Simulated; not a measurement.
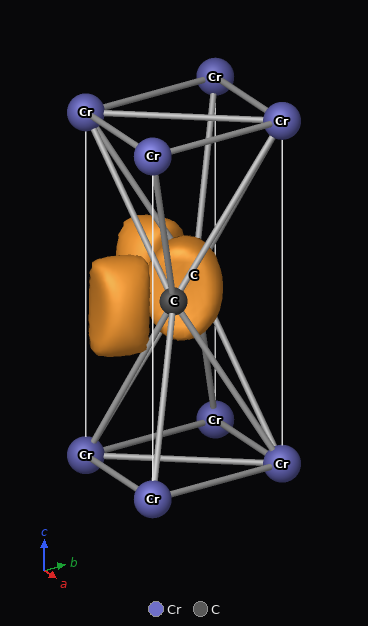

The picture shows: CrC$_{2}$. Isosurface of the electron localisation function at 0.7 (orange), seen slightly off an axis. Core shells and regions of very low density are left out. Sticks mark near contacts.

Space group P6/mmm; the program warned that a starting moment wasn't kept; spin-polarised, but the moments vanished.

Theory: DFT PBEsol, scalar-relativistic, plane waves, PAW.

```cif
data_structure
_symmetry_space_group_name_H-M 'P 1'
_symmetry_Int_Tables_number 1
_cell_length_a 2.4937
_cell_length_b 2.4937
_cell_length_c 4.4086
_cell_angle_alpha 90.000
_cell_angle_beta 90.000
_cell_angle_gamma 120.000
_cell_volume 23.74
loop_
_atom_site_label
_atom_site_type_symbol
_atom_site_fract_x
_atom_site_fract_y
_atom_site_fract_z
_atom_site_occupancy
Cr1 Cr 0.00000 0.00000 0.00000 1
C1 C 0.33333 0.66667 0.50000 1
C2 C 0.66667 0.33333 0.50000 1
```

### Describe the localisation domains.

The surface consists of three regions between bonded C–C atoms, counted in one cell of 3 atoms. Regions shared between cells count once. Along the contacts the grid gives the following. C–C (1.44 Å): the ELF peaks at about 0.95 between the atoms. Cr–Cr (2.49 Å): the ELF is about 0.30 at the midpoint.

The PBEsol cell relaxation behind this (3 atoms in its input) took 2.6 min of wall time on one thread of Arm Neoverse V1, with a peak memory of 0.43 GiB. The command was `dft run input.yaml --threads 1 --pin off --max-ram 2560MiB --backend cpu --events-out ev --progress --plain --runs-dir out`. The host was shared, so the time is rough. The program was a development build.
